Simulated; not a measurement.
# Run report: C₃H₁₀NNb, geometry relaxation

- system: C₃H₁₀NNb
- method: RKS PBE0-D4/def2-TZVP

The geometry: PBE-D4/def2-SVP start.

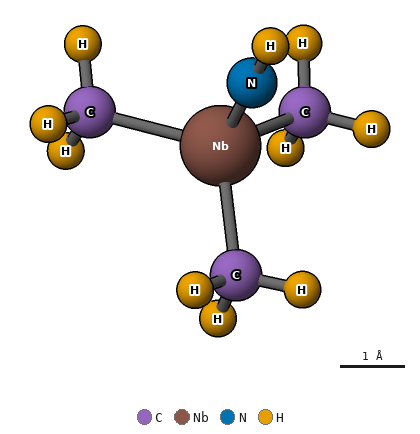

**Figure 1.** The input geometry (ball-and-stick view, seen at a tilt). Sticks mark near contacts. Bond lengths as drawn: C–H 1.11 to 1.12 Å, C–Nb 2.16 Å, H–N 1.02 Å and N–Nb 1.76 Å.

## The input
```yaml
crystal:
  periodic: [false, false, false]
  atoms:
    - {symbol: C, position_ang: [-2.008872, 0.566579, 0.315858]}
    - {symbol: Nb, position_ang: [0.056568, 0.141325, -0.167517]}
    - {symbol: C, position_ang: [1.414085, 0.592160, 1.455335]}
    - {symbol: C, position_ang: [0.344889, -1.832066, -1.006151]}
    - {symbol: N, position_ang: [0.473240, 1.260915, -1.453983]}
    - {symbol: H, position_ang: [-2.682952, 0.388804, -0.550013]}
    - {symbol: H, position_ang: [-2.326631, -0.105992, 1.147970]}
    - {symbol: H, position_ang: [-2.158799, 1.618018, 0.642944]}
    - {symbol: H, position_ang: [1.251776, 1.620932, 1.845036]}
    - {symbol: H, position_ang: [1.228266, -0.127206, 2.288281]}
    - {symbol: H, position_ang: [2.481901, 0.513722, 1.159237]}
    - {symbol: H, position_ang: [0.081408, -2.591761, -0.232272]}
    - {symbol: H, position_ang: [1.399916, -2.000583, -1.312721]}
    - {symbol: H, position_ang: [-0.292595, -2.009508, -1.898842]}
    - {symbol: H, position_ang: [0.715900, 1.913860, -2.203962]}
basis:
  gaussian: {orbitals: def2-TZVP}
hamiltonian: {xc: pbe0, dispersion: d4}
relax: {f_tol: 0.005, max_steps: 150}
```

Run on 4 threads of AMD EPYC, 31 GiB of memory available, shared host.

Launch command:
```bash
dft run in.yaml --threads 4 --pin off --events-out ev --progress --plain --max-ram 11315MiB
```

## Log
```
Functional definition: PBE0
  name "PBE0"
  cite "Adamo & Barone, J. Chem. Phys. 110, 6158 (1999) doi:10.1063/1.478522"
  cite "Perdew, Burke & Ernzerhof, Phys. Rev. Lett. 77, 3865 (1996) doi:10.1103/PhysRevLett.77.3865"
  parent pbe
  parameter a = 0.25
  parameter kappa = 0.804
  parameter beta = 0.06672455060314922
  exchange = (1 - a)*pbe_x(kappa = kappa, mu = beta*pi^2/3) + a*exact_x
  correlation = pbe_c(beta = beta)
1506 factors; their error is unknown
mean field evaluation 1: about -6286.8301 eV, gradient 1.1e2 eV
mean field evaluation 2: about -6169.5864 eV, gradient 2.5e2 eV
mean field evaluation 4: about -6309.3574 eV, gradient 2.6e1 eV
mean field evaluation 8: about -6310.7877 eV, gradient 1.4e-1 eV
mean field evaluation 16: about -6310.7962 eV, gradient 4.0e-3 eV
mean field -6310.79621839 eV, -231.9174834144 hartree, gradient 4.0e-5 eV, S^2 0.000000; 0 other end points of the search recorded, 0 dependent functions left out
the calculation of the forces begins
reference -6310.79627019 eV, -231.9174853183 hartree; 24, 24 occupied and 200, 200 virtual orbitals, 1506 factors
relax step   1: F+E_penalty+E_count = -6311.05292700 eV  Δ(F+E_penalty+E_count) = +0.000e0 eV  max|allowed force component| = 6.208e-1 eV/Å  Δτ_max = 0.0000 Å  (32 SCF iters, accepted)
these checks for a lower state are left out or cut short: starts, cluster_reference, orbital_swaps, neighbouring_geometries, increment
1506 factors; their error is unknown
mean field -6310.84336648 eV, -231.9192160747 hartree, gradient 1.6e-5 eV, S^2 0.000000; 0 other end points of the search recorded, 0 dependent functions left out
the calculation of the forces begins
reference -6310.84341810 eV, -231.9192179718 hartree; 24, 24 occupied and 200, 200 virtual orbitals, 1506 factors
relax step   2: F+E_penalty+E_count = -6311.10137020 eV  Δ(F+E_penalty+E_count) = -4.844e-2 eV  max|allowed force component| = 2.512e-1 eV/Å  Δτ_max = 0.0318 Å  (35 SCF iters, accepted)
these checks for a lower state are left out or cut short: starts, cluster_reference, orbital_swaps, neighbouring_geometries, increment
1506 factors; their error is unknown
mean field evaluation 32: about -6310.8484 eV, gradient 3.5e-3 eV
mean field -6310.84835599 eV, -231.9193994359 hartree, gradient 1.2e-5 eV, S^2 0.000000; 0 other end points of the search recorded, 0 dependent functions left out
the calculation of the forces begins
reference -6310.84840738 eV, -231.9194013244 hartree; 24, 24 occupied and 200, 200 virtual orbitals, 1506 factors
relax step   3: F+E_penalty+E_count = -6311.10601271 eV  Δ(F+E_penalty+E_count) = -4.643e-3 eV  max|allowed force component| = 6.982e-2 eV/Å  Δτ_max = 0.0153 Å  (35 SCF iters, accepted)
these checks for a lower state are left out or cut short: starts, cluster_reference, orbital_swaps, neighbouring_geometries, increment
1506 factors; their error is unknown
mean field -6310.84895548 eV, -231.9194214668 hartree, gradient 1.3e-5 eV, S^2 0.000000; 0 other end points of the search recorded, 0 dependent functions left out
the calculation of the forces begins
reference -6310.84900686 eV, -231.9194233551 hartree; 24, 24 occupied and 200, 200 virtual orbitals, 1506 factors
relax step   4: F+E_penalty+E_count = -6311.10662322 eV  Δ(F+E_penalty+E_count) = -6.105e-4 eV  max|allowed force component| = 1.364e-2 eV/Å  Δτ_max = 0.0092 Å  (36 SCF iters, accepted)
these checks for a lower state are left out or cut short: starts, cluster_reference, orbital_swaps, neighbouring_geometries, increment
1506 factors; their error is unknown
mean field -6310.84898082 eV, -231.9194223980 hartree, gradient 1.3e-5 eV, S^2 0.000000; 0 other end points of the search recorded, 0 dependent functions left out
the calculation of the forces begins
reference -6310.84903217 eV, -231.9194242850 hartree; 24, 24 occupied and 200, 200 virtual orbitals, 1506 factors
relax step   5: F+E_penalty+E_count = -6311.10664376 eV  Δ(F+E_penalty+E_count) = -2.054e-5 eV  max|allowed force component| = 7.096e-3 eV/Å  Δτ_max = 0.0056 Å  (36 SCF iters, accepted)
these checks for a lower state are left out or cut short: starts, cluster_reference, orbital_swaps, neighbouring_geometries, increment
1506 factors; their error is unknown
mean field -6310.84899250 eV, -231.9194228273 hartree, gradient 1.3e-5 eV, S^2 0.000000; 0 other end points of the search recorded, 0 dependent functions left out
the calculation of the forces begins
reference -6310.84904384 eV, -231.9194247140 hartree; 24, 24 occupied and 200, 200 virtual orbitals, 1506 factors
relax step   6: F+E_penalty+E_count = -6311.10665109 eV  Δ(F+E_penalty+E_count) = -7.329e-6 eV  max|allowed force component| = 1.768e-3 eV/Å  Δτ_max = 0.0048 Å  (36 SCF iters, accepted)
these checks for a lower state are left out or cut short: starts, cluster_reference, orbital_swaps, neighbouring_geometries, increment
1506 factors; their error is unknown
mean field -6310.84900295 eV, -231.9194232114 hartree, gradient 1.3e-5 eV, S^2 0.000000; 0 other end points of the search recorded, 0 dependent functions left out
the calculation of the forces begins
reference -6310.84905429 eV, -231.9194250979 hartree; 24, 24 occupied and 200, 200 virtual orbitals, 1506 factors
relax step   7: F+E_penalty+E_count = -6311.10665903 eV  Δ(F+E_penalty+E_count) = -7.935e-6 eV  max|allowed force component| = 6.902e-3 eV/Å  Δτ_max = 0.0086 Å  (35 SCF iters, accepted)
these checks for a lower state are left out or cut short: starts, cluster_reference, orbital_swaps, neighbouring_geometries, increment
1506 factors; their error is unknown
mean field evaluation 64: about -6310.8397 eV, gradient 8.1e-4 eV
mean field -6310.84900995 eV, -231.9194234685 hartree, gradient 1.3e-5 eV, S^2 0.000000; 0 other end points of the search recorded, 0 dependent functions left out
the calculation of the forces begins
reference -6310.84906129 eV, -231.9194253552 hartree; 24, 24 occupied and 200, 200 virtual orbitals, 1506 factors
relax step   8: F+E_penalty+E_count = -6311.10666618 eV  Δ(F+E_penalty+E_count) = -7.155e-6 eV  max|allowed force component| = 8.837e-3 eV/Å  Δτ_max = 0.0114 Å  (35 SCF iters, accepted)
these checks for a lower state are left out or cut short: starts, cluster_reference, orbital_swaps, neighbouring_geometries, increment
1506 factors; their error is unknown
mean field -6310.84901268 eV, -231.9194235687 hartree, gradient 1.3e-5 eV, S^2 0.000000; 0 other end points of the search recorded, 0 dependent functions left out
the calculation of the forces begins
reference -6310.84906402 eV, -231.9194254557 hartree; 24, 24 occupied and 200, 200 virtual orbitals, 1506 factors
relax step   9: F+E_penalty+E_count = -6311.10667035 eV  Δ(F+E_penalty+E_count) = -4.167e-6 eV  max|allowed force component| = 7.810e-3 eV/Å  Δτ_max = 0.0072 Å  (36 SCF iters, accepted)
these checks for a lower state are left out or cut short: starts, cluster_reference, orbital_swaps, neighbouring_geometries, increment
1506 factors; their error is unknown
mean field -6310.84901265 eV, -231.9194235679 hartree, gradient 1.3e-5 eV, S^2 0.000000; 0 other end points of the search recorded, 0 dependent functions left out
the calculation of the forces begins
reference -6310.84906401 eV, -231.9194254552 hartree; 24, 24 occupied and 200, 200 virtual orbitals, 1506 factors
relax step  10: F+E_penalty+E_count = -6311.10667364 eV  Δ(F+E_penalty+E_count) = -3.291e-6 eV  max|allowed force component| = 6.650e-3 eV/Å  Δτ_max = 0.0057 Å  (36 SCF iters, accepted)
these checks for a lower state are left out or cut short: starts, cluster_reference, orbital_swaps, neighbouring_geometries, increment
1506 factors; their error is unknown
mean field -6310.84901392 eV, -231.9194236146 hartree, gradient 1.3e-5 eV, S^2 0.000000; 0 other end points of the search recorded, 0 dependent functions left out
the calculation of the forces begins
reference -6310.84906528 eV, -231.9194255020 hartree; 24, 24 occupied and 200, 200 virtual orbitals, 1506 factors
relax step  11: F+E_penalty+E_count = -6311.10667576 eV  Δ(F+E_penalty+E_count) = -2.122e-6 eV  max|allowed force component| = 2.627e-3 eV/Å  Δτ_max = 0.0019 Å  (36 SCF iters, accepted)
1506 factors; their error is unknown
mean field evaluation 96: about -6310.8490 eV, gradient 1.3e-5 eV
```

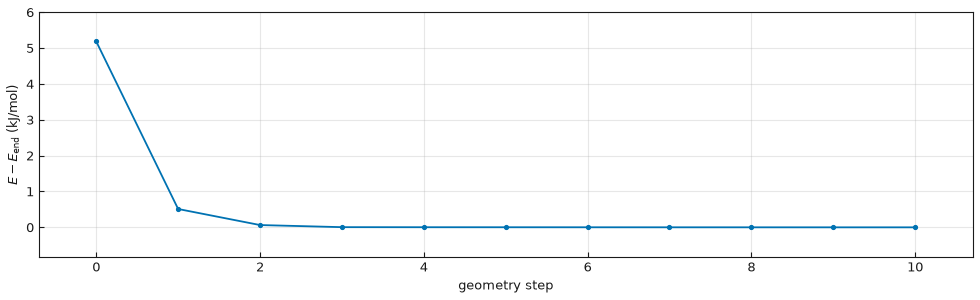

**Figure 2.** Progress of the relaxation, step by step (the first geometry is step 0 here and step 1 in the log).

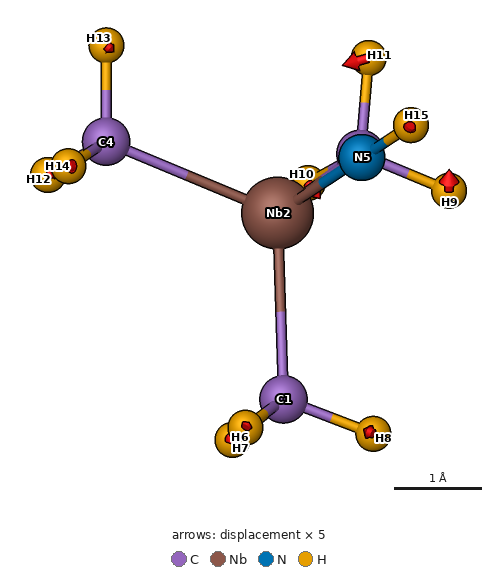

**Figure 3.** The starting structure with the displacements as red arrows, magnified 5 times (ball-and-stick view, seen at a tilt). The two geometries are laid on each other by the best rigid fit. H11 moves most after the best rigid fit: 0.066 Å. By element the largest moves are H 0.066 Å, C 0.015 Å, N 0.012 Å, Nb 0.009 Å. Distances before and after: Nb2–N5 1.756 → 1.739 Å, C1–H6 1.112 → 1.095 Å, C1–H7 1.116 → 1.100 Å, N5–H15 1.024 → 1.009 Å. After 10 geometry steps the energy has fallen by 5.19 kJ/mol. The largest force component goes from 0.62 to 0.0026 eV/Å. (Atoms are counted from 1 in the order of the input.)

```
mean field -6310.84901392 eV, -231.9194236146 hartree, gradient 1.3e-5 eV, S^2 0.000000; 1 other end points of the search recorded, 0 dependent functions left out
the calculation of the forces begins
reference -6310.84906528 eV, -231.9194255020 hartree; 24, 24 occupied and 200, 200 virtual orbitals, 1506 factors
Total energy: -6311.10672712 eV, -231.9288943999 hartree
Atom 0 at    -2.005381     0.557101     0.315288 Å, force    -0.000906    -0.000124    -0.000197 eV/Å
Atom 1 at     0.054570     0.148889    -0.172086 Å, force     0.001122     0.000385    -0.001111 eV/Å
Atom 2 at     1.405939     0.589966     1.448677 Å, force     0.002426     0.001660     0.002239 eV/Å
Atom 3 at     0.348929    -1.820342    -0.998623 Å, force     0.000372    -0.000346    -0.000432 eV/Å
Atom 4 at     0.466554     1.260077    -1.444508 Å, force     0.000558    -0.001716     0.001287 eV/Å
Atom 5 at    -2.664983     0.393629    -0.543283 Å, force     0.000178     0.000155     0.000388 eV/Å
Atom 6 at    -2.321550    -0.115516     1.125562 Å, force    -0.000286     0.000084    -0.000016 eV/Å
Atom 7 at    -2.148467     1.589465     0.650417 Å, force    -0.000135     0.000099     0.000183 eV/Å
Atom 8 at     1.291974     1.619557     1.803551 Å, force     0.000281    -0.002271    -0.000591 eV/Å
Atom 9 at     1.193231    -0.088996     2.287019 Å, force     0.000121     0.001195    -0.001405 eV/Å
Atom 10 at     2.452075     0.455334     1.154887 Å, force    -0.002627     0.000385     0.000439 eV/Å
Atom 11 at     0.093941    -2.570394    -0.236174 Å, force    -0.000014     0.000094    -0.000049 eV/Å
Atom 12 at     1.388388    -1.980574    -1.303257 Å, force    -0.000438     0.000163    -0.000007 eV/Å
Atom 13 at    -0.283132    -1.993444    -1.875578 Å, force    -0.000309    -0.000429    -0.000354 eV/Å
Atom 14 at     0.706012     1.904449    -2.182691 Å, force    -0.000342     0.000665    -0.000374 eV/Å
Dipole moment:    -0.026327    -0.071485     0.081718 e Å
```

## Trajectory as extended XYZ (Å, eV, eV/Å), 7 of the 11 frames kept, from step=1 to step=11
```
15
Properties=species:S:1:pos:R:3:forces:R:3 step=1 energy=-6311.05293
C    -2.0089    0.5666    0.3159   -0.3751   0.0619   0.1038
Nb    0.0566    0.1413   -0.1675    0.1806   0.5365  -0.6208
C     1.4141    0.5922    1.4553    0.2381   0.0713   0.3091
C     0.3449   -1.8321   -1.0062    0.0521  -0.3606  -0.1304
N     0.4732    1.2609   -1.4540   -0.0420  -0.1220   0.1455
H    -2.6830    0.3888   -0.5500    0.3228   0.0732   0.4097
H    -2.3266   -0.1060    1.1480    0.1192   0.3083  -0.3715
H    -2.1588    1.6180    0.6429    0.0797  -0.5029  -0.1484
H     1.2518    1.6209    1.8450    0.0697  -0.4867  -0.1793
H     1.2283   -0.1272    2.2883    0.0987   0.3315  -0.3606
H     2.4819    0.5137    1.1592   -0.5110   0.0270   0.1383
H     0.0814   -2.5918   -0.2323    0.1229   0.3182  -0.3598
H     1.3999   -2.0006   -1.3127   -0.4929   0.0766   0.1547
H    -0.2926   -2.0095   -1.8988    0.2921   0.0866   0.4297
H     0.7159    1.9139   -2.2040   -0.1548  -0.4189   0.4802
15
Properties=species:S:1:pos:R:3:forces:R:3 step=3 energy=-6311.10601
C    -1.9996    0.5643    0.3125   -0.0237  -0.0011   0.0087
Nb    0.0577    0.1474   -0.1721   -0.0058   0.0487  -0.0698
C     1.4075    0.5889    1.4473    0.0173   0.0143   0.0221
C     0.3453   -1.8206   -1.0000    0.0026  -0.0246  -0.0100
N     0.4682    1.2561   -1.4469    0.0056  -0.0136   0.0241
H    -2.6654    0.3879   -0.5386    0.0111  -0.0085  -0.0125
H    -2.3064   -0.1022    1.1306   -0.0194  -0.0151   0.0247
H    -2.1509    1.5980    0.6387    0.0177   0.0070   0.0027
H     1.2552    1.6022    1.8341   -0.0109   0.0058  -0.0057
H     1.2175   -0.1204    2.2650   -0.0001  -0.0163   0.0244
H     2.4587    0.5030    1.1565    0.0054  -0.0078  -0.0145
H     0.0824   -2.5636   -0.2341   -0.0050  -0.0284   0.0163
H     1.3843   -1.9922   -1.2990    0.0108   0.0121   0.0061
H    -0.2828   -1.9987   -1.8785   -0.0108   0.0139   0.0001
H     0.7063    1.8990   -2.1862    0.0055   0.0138  -0.0167
15
Properties=species:S:1:pos:R:3:forces:R:3 step=4 energy=-6311.10662
C    -2.0021    0.5612    0.3151    0.0003  -0.0009   0.0000
Nb    0.0563    0.1479   -0.1728    0.0045   0.0117  -0.0136
C     1.4069    0.5883    1.4484   -0.0006  -0.0009  -0.0003
C     0.3449   -1.8224   -0.9980   -0.0003   0.0003   0.0009
N     0.4698    1.2575   -1.4464   -0.0014  -0.0030   0.0046
H    -2.6621    0.3869   -0.5410   -0.0019  -0.0005   0.0011
H    -2.3152   -0.1035    1.1330   -0.0037   0.0015  -0.0002
H    -2.1464    1.5969    0.6388   -0.0018   0.0000   0.0015
H     1.2572    1.6050    1.8271    0.0011   0.0003   0.0018
H     1.2182   -0.1165    2.2709    0.0025   0.0023   0.0020
H     2.4559    0.4972    1.1501    0.0008  -0.0009   0.0015
H     0.0836   -2.5703   -0.2356    0.0010  -0.0027  -0.0027
H     1.3853   -1.9863   -1.2975    0.0004  -0.0020   0.0003
H    -0.2837   -1.9936   -1.8776   -0.0005  -0.0022  -0.0002
H     0.7097    1.9009   -2.1854   -0.0006  -0.0030   0.0033
15
Properties=species:S:1:pos:R:3:forces:R:3 step=6 energy=-6311.10665
C    -2.0035    0.5605    0.3153   -0.0007   0.0001  -0.0001
Nb    0.0556    0.1476   -0.1720   -0.0002  -0.0005   0.0006
C     1.4073    0.5888    1.4486   -0.0001   0.0018   0.0009
C     0.3456   -1.8224   -0.9985    0.0005  -0.0002  -0.0009
N     0.4691    1.2576   -1.4450   -0.0003  -0.0012   0.0011
H    -2.6632    0.3881   -0.5416    0.0003   0.0002   0.0001
H    -2.3190   -0.1050    1.1318    0.0007  -0.0005   0.0002
H    -2.1478    1.5957    0.6407    0.0002  -0.0002  -0.0001
H     1.2652    1.6087    1.8217    0.0007  -0.0009  -0.0007
H     1.2152   -0.1095    2.2759   -0.0007  -0.0003  -0.0004
H     2.4557    0.4889    1.1505   -0.0003  -0.0004  -0.0001
H     0.0856   -2.5724   -0.2377   -0.0003   0.0005   0.0008
H     1.3860   -1.9852   -1.2987   -0.0003   0.0002   0.0000
H    -0.2830   -1.9935   -1.8783    0.0002   0.0002   0.0002
H     0.7094    1.9010   -2.1836    0.0004   0.0013  -0.0014
15
Properties=species:S:1:pos:R:3:forces:R:3 step=8 energy=-6311.10667
C    -2.0046    0.5586    0.3157    0.0010  -0.0018  -0.0006
Nb    0.0552    0.1484   -0.1721   -0.0043  -0.0068   0.0088
C     1.4069    0.5895    1.4487   -0.0007   0.0042   0.0031
C     0.3472   -1.8214   -0.9990    0.0007   0.0011   0.0005
N     0.4677    1.2591   -1.4445    0.0034   0.0046  -0.0067
H    -2.6641    0.3902   -0.5422    0.0008   0.0005   0.0003
H    -2.3203   -0.1107    1.1290    0.0013   0.0005  -0.0007
H    -2.1491    1.5923    0.6459    0.0007   0.0001  -0.0002
H     1.2805    1.6155    1.8107    0.0014  -0.0060  -0.0023
H     1.2027   -0.0972    2.2829    0.0008   0.0021  -0.0044
H     2.4543    0.4698    1.1534   -0.0035  -0.0001   0.0009
H     0.0889   -2.5716   -0.2378   -0.0001   0.0016   0.0001
H     1.3874   -1.9831   -1.3004   -0.0004   0.0003  -0.0002
H    -0.2823   -1.9933   -1.8780   -0.0001   0.0004  -0.0001
H     0.7077    1.9031   -2.1829   -0.0010  -0.0007   0.0013
15
Properties=species:S:1:pos:R:3:forces:R:3 step=9 energy=-6311.10667
C    -2.0051    0.5577    0.3158   -0.0002  -0.0010  -0.0012
Nb    0.0548    0.1486   -0.1721    0.0008  -0.0043   0.0040
C     1.4065    0.5899    1.4486    0.0010   0.0039   0.0046
C     0.3478   -1.8208   -0.9992    0.0006   0.0004   0.0014
N     0.4674    1.2594   -1.4444    0.0008   0.0028  -0.0036
H    -2.6646    0.3912   -0.5423    0.0004   0.0006   0.0006
H    -2.3209   -0.1129    1.1279    0.0011   0.0006  -0.0007
H    -2.1492    1.5909    0.6480    0.0002   0.0002   0.0000
H     1.2862    1.6179    1.8069    0.0012  -0.0078  -0.0028
H     1.1979   -0.0929    2.2850    0.0016   0.0032  -0.0045
H     2.4534    0.4628    1.1542   -0.0057   0.0002   0.0014
H     0.0905   -2.5709   -0.2376   -0.0001   0.0005  -0.0002
H     1.3879   -1.9820   -1.3014   -0.0006   0.0005   0.0000
H    -0.2823   -1.9932   -1.8776   -0.0003   0.0004   0.0000
H     0.7076    1.9035   -2.1827   -0.0009  -0.0004   0.0010
15
Properties=species:S:1:pos:R:3:forces:R:3 step=11 energy=-6311.10668
C    -2.0054    0.5571    0.3153   -0.0009  -0.0001  -0.0002
Nb    0.0546    0.1489   -0.1721    0.0011   0.0004  -0.0011
C     1.4059    0.5900    1.4487    0.0024   0.0017   0.0022
C     0.3489   -1.8203   -0.9986    0.0004  -0.0003  -0.0004
N     0.4666    1.2601   -1.4445    0.0006  -0.0017   0.0013
H    -2.6650    0.3936   -0.5433    0.0002   0.0002   0.0004
H    -2.3215   -0.1155    1.1256   -0.0003   0.0001   0.0000
H    -2.1485    1.5895    0.6504   -0.0001   0.0001   0.0002
H     1.2920    1.6196    1.8036    0.0003  -0.0023  -0.0006
H     1.1932   -0.0890    2.2870    0.0001   0.0012  -0.0014
H     2.4521    0.4553    1.1549   -0.0026   0.0004   0.0004
H     0.0939   -2.5704   -0.2362    0.0000   0.0001   0.0000
H     1.3884   -1.9806   -1.3033   -0.0004   0.0002   0.0000
H    -0.2831   -1.9934   -1.8756   -0.0003  -0.0004  -0.0004
H     0.7060    1.9044   -2.1827   -0.0003   0.0007  -0.0004
```

## Key numbers

```csv
quantity,value
outcome,converged
total energy,−6311.1067 eV
mean-field energy,−6310.8491 eV
dispersion energy,−0.2577 eV
SCF solution under orbital rotations,stable
largest force (length of the vector) at the end,0.004 eV/Å
dipole moment,0.54 D
wall time,46 s (CPU time 2.8 min)
peak memory,0.72 GiB
```
